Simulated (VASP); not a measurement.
# Lattice of YSi across functionals and dispersion corrections

Aim: relax YSi at several levels and hold each cell against experiment. The levels: LDA, PBEsol, r2SCAN, r2SCAN + rVV10, PBEsol + D3(BJ) and HSE06. The start is a computed cell from the Materials Project.

Main program and level: VASP 6.6.1; LDA; plane waves and PAW (Y_sv, Si), in the first sound run; inputs show where later runs differ.

**Measured values to reproduce.**

For YSi, orthorhombic Cmcm (crushed Czochralski single crystal, 300 K), “Fermi surface studies of a non-trivial topological compound YSi” (2021, arxiv:2102.04113) gives, by powder XRD, Rietveld: lattice constant a 4.26 Å; lattice constant b 10.53 Å; lattice constant c 3.83 Å.

This is a report of a sequence of runs, with most program output left out.

## 1. Starting point

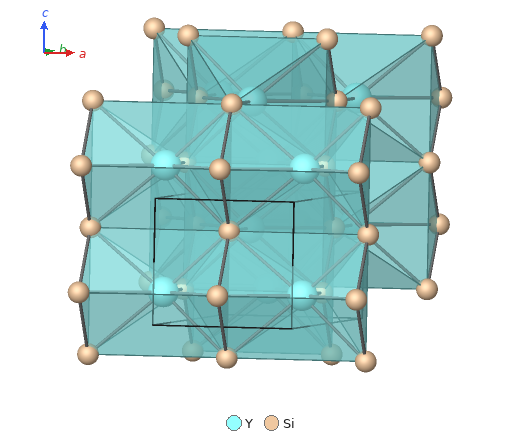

The cell as given, slightly off an axis (yttrium teal, silicon light orange). 1×1×2 cells are drawn. This picture shows the conventional cell, with its axes. Some periodic images of atoms are drawn too.

## 2. Relaxation with LDA

The start need not lie at this functional's minimum. ISIF = 3 frees volume, shape and positions, and EDIFFG sets the threshold on forces and stress at which the search stops. LDA, the lowest rung, knows the local density alone.

INCAR reads:

```
SYSTEM = YSi
PREC = Accurate
ENCUT = 520
EDIFF = 1E-06
NELM = 100
ISMEAR = -1
SIGMA = 0.05
LREAL = .FALSE.
ALGO = Normal
GGA = CA
NBANDS = 21
LASPH = .TRUE.
LORBIT = 11
LWAVE = .FALSE.
LCHARG = .FALSE.
KPAR = 4
IBRION = 2
NSW = 60
ISIF = 3
EDIFFG = -0.01
```

POSCAR reads:

```
YSi
1.0
    2.1432990152     -5.2837738283      0.0000000000
    2.1432990152      5.2837738283      0.0000000000
    0.0000000000      0.0000000000      3.8336549400
Y Si
2 2
Direct
    0.1406278200      0.8593721800      0.2500000000
    0.8593721800      0.1406278200      0.7500000000
    0.4244761200      0.5755238800      0.2500000000
    0.5755238800      0.4244761200      0.7500000000
```

KPOINTS reads:

```
Automatic mesh
0
Gamma
5 5 5
0 0 0
```

Potentials, in the order of the species: Y_sv and Si (PBE family, release 64).

Started as:

```console
$ mpirun -np 4 vasp_std
```

The job ended after 45 s (4 MPI ranks of Intel Xeon 6975P-C (Granite Rapids), shared host; peak memory 0.9 GiB).

The k-mesh is coarse for a metal. The PAW data sets were made with PBE, though LDA sets exist; this is a small mismatch. The run keeps the 8 symmetry operations of its start, so it cannot find a distortion of lower symmetry.

Step by step:

```csv
step,energy less that of the first step (eV),largest force (eV/Å),pressure (GPa),volume (Å³)
1,0.0000,0.1027,-4.51,86.83
2,-0.0213,0.0935,4.45,79.38
3,-0.0641,0.0773,0.06,82.61
4,-0.0641,0.0777,0.17,82.53
5,-0.0656,0.0333,0.10,82.56
6,-0.0657,0.0184,0.09,82.57
7,-0.0657,0.0080,-0.07,82.71
8,-0.0657,0.0086,-0.03,82.68
```

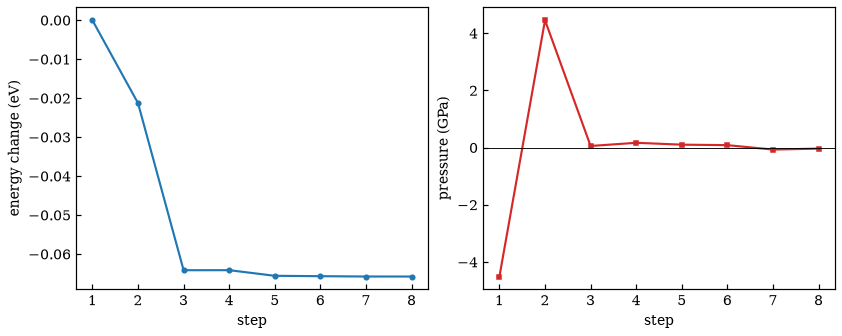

Energy and pressure along the relaxation.

```csv
"conventional cell, symmetrised",before,after,change
a (Å),4.287,4.193,-2.2 %
b (Å),10.568,10.370,-1.9 %
c (Å),3.834,3.803,-0.8 %
volume (Å³/atom),21.71,20.67,-4.8 %
```

The relaxed structure:

```xyz
4
Lattice="2.0963 -5.1851 0.0000 2.0963 5.1851 0.0000 0.0000 0.0000 3.8032" Properties=species:S:1:pos:R:3 pbc="T T T"
Y     2.0963    3.7303    0.9508
Y     2.0963   -3.7303    2.8524
Si    2.0963    0.7903    0.9508
Si    2.0963   -0.7903    2.8524
```

This step gave:

* electrons: 30
* bands: 21
* irreducible k-points: 27
* symmetry operations: 8
* free energy (TOTEN): -29.56 eV
* energy at zero smearing: -29.55 eV
* Fermi energy: 5.506 eV
* pressure: -0.03306 GPa
* metallic: yes
* SCF cycles over all ionic steps: 61

It ends with a largest force of 0.009 eV/Å and a pressure of -0.03 GPa. The conventional cell has a = 4.193, b = 10.370 and c = 3.803 Å.

## 3. Relaxation with PBEsol

This step: PBEsol; plane waves and PAW (Y_sv, Si) (VASP 6.6.1).

PBEsol restores the gradient expansion of exchange and is tuned for the cells of solids.

INCAR, as its differences from that of step 2:

```diff
@@ -9,3 +9,3 @@
 ALGO = Normal
-GGA = CA
+GGA = PS
 NBANDS = 21
```

POSCAR is that of step 2.

KPOINTS is that of step 2.

Started as:

```console
$ mpirun -np 4 vasp_std
```

The job ended after 45 s (4 MPI ranks; peak memory 1.1 GiB; 2.9 min of CPU time).

The PAW data sets were made with PBE, which is usual practice but a small mismatch for other functionals.

Relaxation path:

```csv
step,energy less that of the first step (eV),largest force (eV/Å),pressure (GPa),volume (Å³)
1,0.0000,0.0778,-2.66,86.83
2,-0.0106,0.0562,2.37,82.38
3,-0.0238,0.0477,0.11,84.23
4,-0.0249,0.0211,0.02,84.30
5,-0.0250,0.0116,0.00,84.32
6,-0.0251,0.0047,0.00,84.33
```

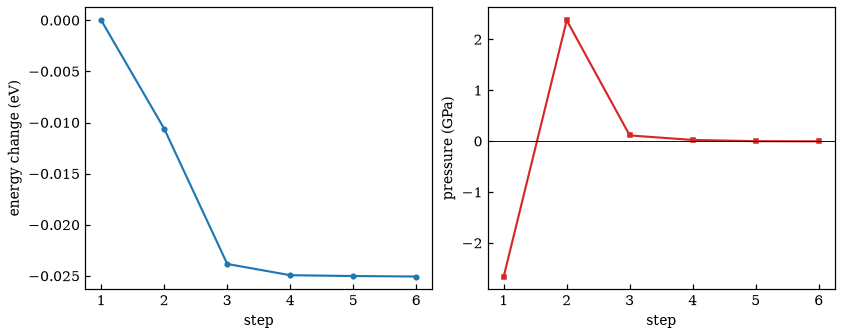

Energy and pressure along the relaxation.

```csv
"conventional cell, symmetrised",before,after,change
a (Å),4.287,4.219,-1.6 %
b (Å),10.568,10.445,-1.2 %
c (Å),3.834,3.827,-0.2 %
volume (Å³/atom),21.71,21.08,-2.9 %
```

Final coordinates:

```
Y Si
1.0
     2.10973   -5.22251    0.00000
     2.10973    5.22251    0.00000
     0.00000    0.00000    3.82672
Y Si
2 2
Cartesian
  2.1097 3.7573 0.9567
  2.1097 -3.7573 2.8700
  2.1097 0.7934 0.9567
  2.1097 -0.7934 2.8700
```

Numbers from this step:

- free energy (TOTEN): -28.84 eV
- energy at zero smearing: -28.83 eV
- Fermi energy: 5.502 eV
- pressure: -0.003692 GPa
- SCF cycles over all ionic steps: 47

It ends at 21.08 Å³/atom, -2.9 % from the start, with 0.00 GPa left. The conventional cell has a = 4.219, b = 10.445 and c = 3.827 Å.

## 4. Relaxation with r2SCAN

This step: r2SCAN; plane waves and PAW (Y_sv, Si) (VASP 6.6.1).

r2SCAN adds the kinetic-energy density, costs more than a GGA and is run with LASPH.

INCAR, as its differences from that of step 3:

```diff
@@ -9,5 +9,5 @@
 ALGO = Normal
-GGA = PS
+METAGGA = R2SCAN
+LASPH = .TRUE.
 NBANDS = 21
-LASPH = .TRUE.
 LORBIT = 11
```

POSCAR is that of step 3.

KPOINTS is that of step 3.

Started as:

```console
$ mpirun -np 4 vasp_std
```

The job ended after 1.8 min (4 MPI ranks; peak memory 1 GiB; 7.1 min of CPU time).

The steps of the relaxation:

```csv
step,energy less that of the first step (eV),largest force (eV/Å),pressure (GPa),volume (Å³)
1,0.0000,0.0446,0.11,86.83
2,-0.0022,0.0288,-0.10,87.02
3,-0.0022,0.0292,-0.08,87.01
4,-0.0024,0.0118,0.06,86.89
5,-0.0024,0.0109,0.05,86.88
6,-0.0024,0.0066,-0.01,86.96
```

```csv
"conventional cell, symmetrised",before,after,change
a (Å),4.287,4.274,-0.3 %
b (Å),10.568,10.546,-0.2 %
c (Å),3.834,3.859,+0.7 %
volume (Å³/atom),21.71,21.74,+0.1 %
```

Final coordinates:

```cif
data_structure
_symmetry_space_group_name_H-M 'P 1'
_symmetry_Int_Tables_number 1
_cell_length_a 5.6895
_cell_length_b 5.6895
_cell_length_c 3.8588
_cell_angle_alpha 90.000
_cell_angle_beta 90.000
_cell_angle_gamma 135.880
_cell_volume 86.96
loop_
_atom_site_label
_atom_site_type_symbol
_atom_site_fract_x
_atom_site_fract_y
_atom_site_fract_z
_atom_site_occupancy
Y1 Y 0.14022 0.85978 0.25000 1
Y2 Y 0.85978 0.14022 0.75000 1
Si3 Si 0.42436 0.57564 0.25000 1
Si4 Si 0.57564 0.42436 0.75000 1
```

It ends at 21.74 Å³/atom, +0.1 % from the start, with -0.01 GPa left. The conventional cell has a = 4.274, b = 10.546 and c = 3.859 Å.

## 5. Relaxation with r2SCAN + rVV10

This step: r2SCAN with rVV10; plane waves and PAW (Y_sv, Si) (VASP 6.6.1).

LUSE_VDW switches on a nonlocal correlation term for dispersion.

INCAR, as its differences from that of step 4:

```diff
@@ -10,2 +10,6 @@
 METAGGA = R2SCAN
+LUSE_VDW = .TRUE.
+IVDW_NL = 2
+BPARAM = 11.95
+CPARAM = 0.0093
 LASPH = .TRUE.
```

POSCAR is that of step 4.

KPOINTS is that of step 4.

Started as:

```console
$ mpirun -np 4 vasp_std
```

The job ended after 6.9 min (4 MPI ranks; peak memory 1.8 GiB; 28 min of CPU time).

The steps of the relaxation:

```csv
step,energy less that of the first step (eV),largest force (eV/Å),pressure (GPa),volume (Å³)
1,0.0000,0.0363,-0.48,86.83
2,-0.0025,0.0235,0.42,86.02
3,-0.0027,0.0214,0.21,86.21
4,-0.0031,0.0122,-0.06,86.45
5,-0.0031,0.0127,-0.01,86.42
6,-0.0031,0.0126,-0.01,86.42
7,-0.0031,0.0125,-0.03,86.43
8,-0.0031,0.0125,-0.06,86.43
9,-0.0031,0.0042,0.01,86.39
```

```csv
"conventional cell, symmetrised",before,after,change
a (Å),4.287,4.263,-0.6 %
b (Å),10.568,10.521,-0.4 %
c (Å),3.834,3.852,+0.5 %
volume (Å³/atom),21.71,21.60,-0.5 %
```

The relaxed structure:

```cif
data_structure
_symmetry_space_group_name_H-M 'P 1'
_symmetry_Int_Tables_number 1
_cell_length_a 5.6760
_cell_length_b 5.6760
_cell_length_c 3.8525
_cell_angle_alpha 90.000
_cell_angle_beta 90.000
_cell_angle_gamma 135.887
_cell_volume 86.39
loop_
_atom_site_label
_atom_site_type_symbol
_atom_site_fract_x
_atom_site_fract_y
_atom_site_fract_z
_atom_site_occupancy
Y1 Y 0.14034 0.85966 0.25000 1
Y2 Y 0.85966 0.14034 0.75000 1
Si3 Si 0.42426 0.57574 0.25000 1
Si4 Si 0.57574 0.42426 0.75000 1
```

It ends at 21.60 Å³/atom, -0.5 % from the start, with 0.01 GPa left. The conventional cell has a = 4.263, b = 10.521 and c = 3.852 Å. Against plain r2SCAN, the dispersion term moves a by -0.3 %, b by -0.2 % and c by -0.2 %.

## 6. Relaxation with PBEsol + D3(BJ)

This step: PBEsol with D3(BJ); plane waves and PAW (Y_sv, Si) (VASP 6.6.1).

A dispersion term adds the long-range attraction that semilocal functionals lack. D3 with Becke-Johnson damping keeps a finite attraction at short range.

INCAR, as its differences from that of step 5:

```diff
@@ -9,9 +9,6 @@
 ALGO = Normal
-METAGGA = R2SCAN
-LUSE_VDW = .TRUE.
-IVDW_NL = 2
-BPARAM = 11.95
-CPARAM = 0.0093
+GGA = PS
+IVDW = 12
+NBANDS = 21
 LASPH = .TRUE.
-NBANDS = 21
 LORBIT = 11
```

POSCAR is that of step 5.

KPOINTS is that of step 5.

Started as:

```console
$ mpirun -np 4 vasp_std
```

It took 58 s on 4 MPI ranks; peak memory 1.1 GiB; 3.8 min of CPU time.

Dispersion corrections of this kind ignore metallic screening and tend to overbind metals.

It ends at 20.39 Å³/atom, -6.1 % from the start, with -0.03 GPa left. The conventional cell has a = 4.173, b = 10.328 and c = 3.785 Å. Against plain PBEsol, the dispersion term moves a by -1.1 %, b by -1.1 % and c by -1.1 %.

## 7. Starting orbitals for the hybrid

This step: LDA; plane waves and PAW (Y_sv, Si) (VASP 6.6.1).

A hybrid converges badly from random orbitals, so a cheap semilocal run writes a WAVECAR on the same mesh first.

INCAR reads:

```
SYSTEM = YSi
PREC = Accurate
ENCUT = 520
EDIFF = 1E-05
NELM = 100
ISMEAR = -1
SIGMA = 0.05
LREAL = .FALSE.
ALGO = Normal
GGA = CA
NBANDS = 21
LASPH = .TRUE.
LORBIT = 11
LWAVE = .TRUE.
LCHARG = .FALSE.
KPAR = 4
```

POSCAR is that of step 6.

KPOINTS reads:

```
Automatic mesh
0
Gamma
4 4 4
0 0 0
```

Started as:

```console
$ mpirun -np 4 vasp_std
```

Wall time 7.4 s (4 MPI ranks); peak memory 0.83 GiB.

At this level the cell is under a tension of 4.5 GPa, so at these settings it is away from equilibrium.

This step gave:

- SCF cycles: 12
- irreducible k-points: 21
- free energy (TOTEN): -29.53 eV
- energy at zero smearing: -29.53 eV
- Fermi energy: 5.196 eV
- pressure: -4.502 GPa

Force by atom:

```csv
atom,x (eV/Å),y (eV/Å),z (eV/Å),size
Y1,0.000,0.131,0.000,0.131
Y2,0.000,-0.131,0.000,0.131
Si3,0.000,0.059,0.000,0.059
Si4,0.000,-0.059,0.000,0.059
```

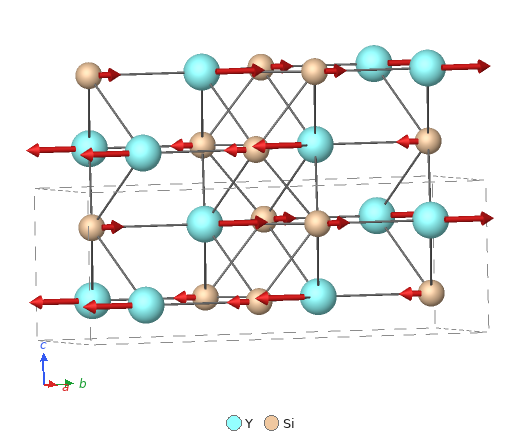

Force as arrows, the longest 0.131 eV/Å. 1×1×2 conventional cells are drawn. Some periodic images of atoms are drawn too.

## 8. Relaxation with HSE06

This step: HSE06; plane waves and PAW (Y_sv, Si) (VASP 6.6.1).

HSE06 mixes in a quarter of exact exchange at short range, at far higher cost; in semiconductors this cures much of the gap error, while metals seldom gain.

INCAR reads:

```
SYSTEM = YSi
PREC = Accurate
ENCUT = 520
EDIFF = 1E-06
NELM = 100
ISMEAR = -1
SIGMA = 0.05
LREAL = .FALSE.
ALGO = Normal
LHFCALC = .TRUE.
AEXX = 0.25
GGA = PE
HFSCREEN = 0.2
LASPH = .TRUE.
NBANDS = 21
PRECFOCK = Fast
LORBIT = 11
LWAVE = .FALSE.
LCHARG = .FALSE.
KPAR = 4
IBRION = 2
NSW = 60
ISIF = 3
EDIFFG = -0.01
```

POSCAR is that of step 7.

KPOINTS is that of step 7.

The run starts from files that an earlier step left in the folder.

Started as:

```console
$ mpirun -np 4 vasp_std
```

It took 31 min on 4 MPI ranks.

The run was cut off at its time limit.

By then 7 ionic steps had been finished.

More ranks or a longer limit would be the way on, or going on from the last geometry.

## 9. The cells as a table

This step: relaxed cells at several levels; plane waves and PAW (VASP 6.6.1).

This step runs nothing: it gathers the runs above.

Lengths are those of the conventional cell; cost is the wall time of each run, as given at its step, times its ranks, without the set-up around it. Results by level, by row:

```csv
level,volume (Å³/atom),change from the start (%),a (Å),b (Å),c (Å),cost (core minutes)
LDA,20.67,-4.8,4.193,10.37,3.803,3
PBEsol,21.08,-2.9,4.219,10.45,3.827,3.01
r2SCAN,21.74,0.1,4.274,10.55,3.859,7.13
r2SCAN + rVV10,21.6,-0.5,4.263,10.52,3.852,27.7
PBEsol + D3(BJ),20.39,-6.1,4.173,10.33,3.785,3.87
```

## 10. Results

| Property | Result |
| --- | --- |
| volume, LDA | 20.67 Å³/atom |
| volume, PBEsol | 21.08 Å³/atom |
| volume, r2SCAN | 21.74 Å³/atom |
| volume, r2SCAN + rVV10 | 21.60 Å³/atom |
| volume, PBEsol + D3(BJ) | 20.39 Å³/atom |

For YSi the levels give volumes between 20.39 Å³/atom (PBEsol + D3(BJ)) and 21.74 Å³/atom (r2SCAN), a spread of 6.6 %, while the cost of the finished runs spans a factor of 9.2. Within 1 % of experiment on every length: PBEsol, r2SCAN and r2SCAN + rVV10. The nearest, r2SCAN + rVV10, took 9.2 times the core time of PBEsol and lowers the largest miss from 0.95 to 0.59 %. Thermal and zero-point expansion, often some tenths of a per cent in length, bear on this order: with the measured lengths lowered by an assumed 0.4 % the nearest becomes PBEsol. The costs hold the number of ionic steps as well as the price of the functional. Adding rVV10 to r2SCAN changes the volume by -0.6 % (a by -0.3 %, b by -0.2 % and c by -0.2 %). Adding D3(BJ) to PBEsol changes the volume by -3.3 % (a by -1.1 %, b by -1.1 % and c by -1.1 %). Pairwise corrections of the D and TS kind ignore the screening in a metal, so they may overbind here. Within 0.02 Å all end in space group Cmcm; the runs can't lower the symmetry of the start. The k-sampling is coarse for a metal, so the Fermi level, pressures and the shape of the cell carry errors. Not obtained: HSE06, because the run hit its time limit. Each is a single relaxation on the plane waves of the start cell, so larger changes of volume carry a basis-set error that was not tested here.

Calculation against experiment:

| quantity | measured | LDA | PBEsol | r2SCAN | r2SCAN + rVV10 | PBEsol + D3(BJ) |
| --- | --- | --- | --- | --- | --- | --- |
| lattice constant a (Å) | 4.26 | 4.193 (-1.6 %) | 4.219 (-1.0 %) | 4.274 (+0.3 %) | 4.263 (+0.1 %) | 4.173 (-2.1 %) |
| lattice constant b (Å) | 10.53 | 10.370 (-1.5 %) | 10.445 (-0.8 %) | 10.546 (+0.2 %) | 10.521 (-0.1 %) | 10.328 (-1.9 %) |
| lattice constant c (Å) | 3.83 | 3.803 (-0.7 %) | 3.827 (-0.1 %) | 3.859 (+0.8 %) | 3.852 (+0.6 %) | 3.785 (-1.2 %) |

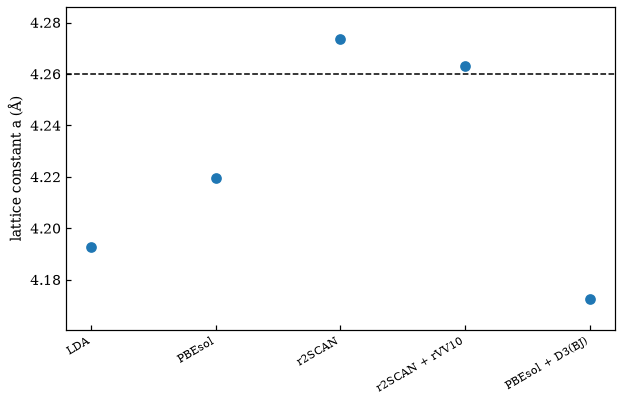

The lattice constant a by level; the dashed line is the measured value.

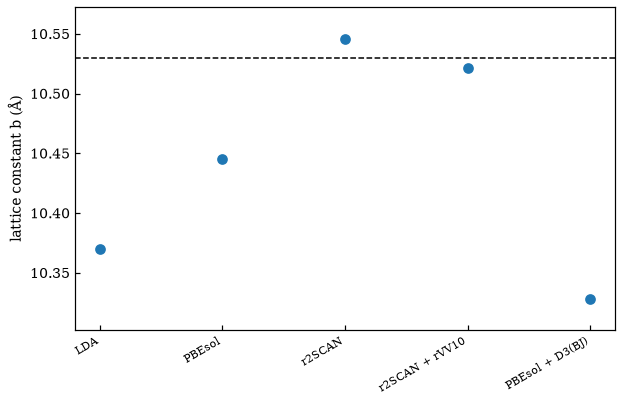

The lattice constant b by level; the dashed line is the measured value.

Measured values from arxiv:2102.04113 (2021).

**Verdict.** For the lattice constant a, of the levels listed nearest comes r2SCAN + rVV10 (+0.1 %, good agreement) and farthest PBEsol + D3(BJ) (-2.1 %, a clear miss). For the lattice constant b, of the levels listed nearest comes r2SCAN + rVV10 (-0.1 %, good agreement) and farthest PBEsol + D3(BJ) (-1.9 %, a clear miss). For the lattice constant c, of the levels listed nearest comes PBEsol (-0.1 %, good agreement) and farthest PBEsol + D3(BJ) (-1.2 %, fair agreement). The grades are ours: good and fair within 0.7 and 1.5 % for the lattice constant a, 0.7 and 1.5 % for the lattice constant b and 0.8 and 2 % for the lattice constant c. Zero-point motion and thermal expansion (measured at up to 300 K) are not in the computed lattice constants.

[Lines on the potential files, build, host, timing and source positions are cut from VASP's logs without a mark.]

[Logs are printed without paths, hosts, clocks, repeated set-up lines and the standing remarks that a program may print on its own settings, such as how far it seeks lower states.]

[Hosts, paths, dates, database ids (printed as entryN), source tags and the programs' standing remarks are cut or masked in the printed files.]

[A measured line is paired with the nearest computed mode of its activity, which favours agreement.]

[In band tables of VASP the shares of atoms and orbitals are scaled to a sum of 1 inside the atoms' spheres.]
